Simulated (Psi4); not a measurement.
**HBr (SMILES Br) at PBE0/cc-pVTZ**

What is the vertical singlet–triplet gap of HBr at PBE0/cc-pVTZ? 

Program for the calculation: Psi4 1.11.

**Experimental background.**

From NIST CCCBDB, for the gas: dipole moment 0.83 D.

The results are compared with them further down.

**1. The molecule**

HBr: 2 atoms, total charge 0, spin state singlet. SMILES: `Br`. The shape is that of a PBE0-D4/def2-TZVP optimisation.

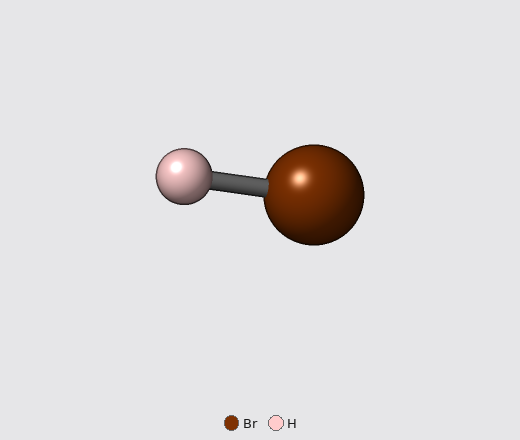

Viewed from a chosen angle; bromine brown, hydrogen pink.

**2. The energy at PBE0/cc-pVTZ**

The input, input.inp:

```
memory 2200 mb

molecule {
  Br
  H 1 R2

  R2 = 1.420474
  units angstrom
  symmetry c1
}

set puream true
set e_convergence 1e-09
set d_convergence 1e-08
set scf_type pk
set dft_radial_points 99
set dft_spherical_points 590

e, wfn = energy("pbe0/cc-pVTZ", return_wfn=True)
oeprop(wfn, "WIBERG_LOWDIN_INDICES", "DIPOLE", "QUADRUPOLE", title="PBE0")
print_variables()
```

Started as:

```
$ psi4 input.inp input.out -n 1
```

input.out (excerpt; [...] marks lines left out):

```text
[...]
  Running in c1 symmetry.
[...]
  Nuclear repulsion =   13.038747892217669
[...]
  Multiplicity = 1
[...]
  Nalpha       = 18
  Nbeta        = 18
[...]
    Number of basis functions: 57
[...]
   @RKS iter   1: -2574.24387364891891   -1.24926e+00   2.03006e-02 ADIIS/DIIS
[...]
   @RKS iter   9: -2574.50511574526354    9.09495e-13   2.11802e-09 DIIS
[...]
    Orbital Energies [Eh]
    ---------------------
    Doubly Occupied:
       1A   -483.276541     2A    -62.676768     3A    -56.450114
       4A    -56.446916     5A    -56.446916     6A     -8.792854
       7A     -6.602769     8A     -6.591868     9A     -6.591868
      10A     -2.689582    11A     -2.685960    12A     -2.685960
      13A     -2.677141    14A     -2.677141    15A     -0.815730
      16A     -0.458933    17A     -0.321908    18A     -0.321908
[...]
  @RKS Final Energy: -2574.50511574526354
   => Energetics <=
    Nuclear Repulsion Energy =             13.0387478922176694
    One-Electron Energy =               -3608.5701019187413294
    Two-Electron Energy =                1089.9237568395792550
    DFT Exchange-Correlation Energy =     -68.8975185583189216
    Empirical Dispersion Energy =           0.0000000000000000
    VV10 Nonlocal Energy =                  0.0000000000000000
    Total Energy =                      -2574.5051157452635380
[...]
 Multipole Moments:
 ------------------------------------------------------------------------------------
     Multipole            Electronic (a.u.)      Nuclear  (a.u.)        Total (a.u.)
 ------------------------------------------------------------------------------------
 L = 1.  Multiply by 2.5417464519 to convert [e a0] to [Debye]
 Dipole X            :          0.0000000            0.0000000            0.0000000
 Dipole Y            :         -0.0000000            0.0000000           -0.0000000
 Dipole Z            :         -1.0889500            1.4657920            0.3768419
 Magnitude           :                                                    0.3768419
 L = 2.  Multiply by 1.3450342976 to convert [e a0^2] to [Debye ang]
 Quadrupole XX       :        -14.7539006            0.0000000          -14.7539006
 Quadrupole XY       :         -0.0000000            0.0000000           -0.0000000
[...]
```

It took 37 s on 1 thread of Intel Xeon at 2.70GHz, shared host; peak memory 1.2 GiB.

**3. The triplet: energy and gradient at UPBE0/cc-pVTZ**

The input, job.inp:

```
memory 2200 mb

molecule molecule1 {
  0 3
  Br    -0.603220     0.217960    -0.305050
  H      0.603220    -0.217960     0.305050
  symmetry c1
}

set globals {
  basis cc-pVTZ
  reference uks
  puream true
  e_convergence 1e-09
  d_convergence 1e-08
  scf_type pk
  dft_radial_points 99
  dft_spherical_points 590
  maxiter 100
}

E, wfn = gradient('pbe0', return_wfn=True)
```

Started as:

```
$ psi4 -i job.inp -o job.out -n 1
```

job.out (excerpt; [...] marks lines left out):

```text
[...]
  Running in c1 symmetry.
[...]
  Nuclear repulsion =   13.038750007487819
[...]
  Multiplicity = 3
[...]
  Nalpha       = 19
  Nbeta        = 17
[...]
    Number of basis functions: 57
[...]
   @UKS iter   1: -2574.08624434533158   -1.09163e+00   1.85775e-02 ADIIS/DIIS
[...]
   @UKS iter  10: -2574.27479638242994   -1.81899e-12   3.86920e-09 DIIS
[...]
   @S^2 Observed:                2.004149737E+00
[...]
  @UKS Final Energy: -2574.27479638242994
   => Energetics <=
    Nuclear Repulsion Energy =             13.0387500074878186
    One-Electron Energy =               -3605.9358310250563591
    Two-Electron Energy =                1087.5111736262249451
    DFT Exchange-Correlation Energy =     -68.8888889910869580
    Empirical Dispersion Energy =           0.0000000000000000
    VV10 Nonlocal Energy =                  0.0000000000000000
    Total Energy =                      -2574.2747963824303952
[...]
 Multipole Moments:
 ------------------------------------------------------------------------------------
     Multipole            Electronic (a.u.)      Nuclear  (a.u.)        Total (a.u.)
 ------------------------------------------------------------------------------------
 L = 1.  Multiply by 2.5417464519 to convert [e a0] to [Debye]
 Dipole X            :          0.0000000            0.0000000            0.0000000
 Dipole Y            :          0.0000000           -0.0000000            0.0000000
 Dipole Z            :         -1.9992381            1.4657917           -0.5334464
 Magnitude           :                                                    0.5334464
[...]
  -Total Gradient:
     Atom            X                  Y                   Z
    ------   -----------------  -----------------  -----------------
       1        0.000000000001     0.000000000001     0.145530668041
       2       -0.000000000000     0.000000000000    -0.145530741091
[...]
```

Wall time 67 s (1 thread of Intel Xeon at 2.70GHz, shared host); peak memory 1.2 GiB.

**4. Results**

At PBE0/cc-pVTZ:

```
                                        quantity           value
                           singlet: total energy  -2574.50512 Eh
                          singlet: dipole moment          0.96 D
                            singlet: HOMO energy        -8.76 eV
                            singlet: LUMO energy        -0.21 eV
                          singlet: HOMO–LUMO gap         8.54 eV
                           triplet: total energy  -2574.27480 Eh
                          triplet: dipole moment          1.36 D
     triplet: HOMO energy (highest over α and β)        -2.90 eV
                                   triplet: ⟨S²⟩           2.004
               triplet: largest force on an atom      7.483 eV/Å
vertical energy of the triplet above the singlet        6.267 eV
```

**Reading.** At this shape the triplet lies 6.27 eV (145 kcal/mol) above the singlet. At PBE0/cc-pVTZ: Experiment gives 0.83 D for the dipole moment (NIST CCCBDB), so the computed value is 0.13 D (15 %) too high.
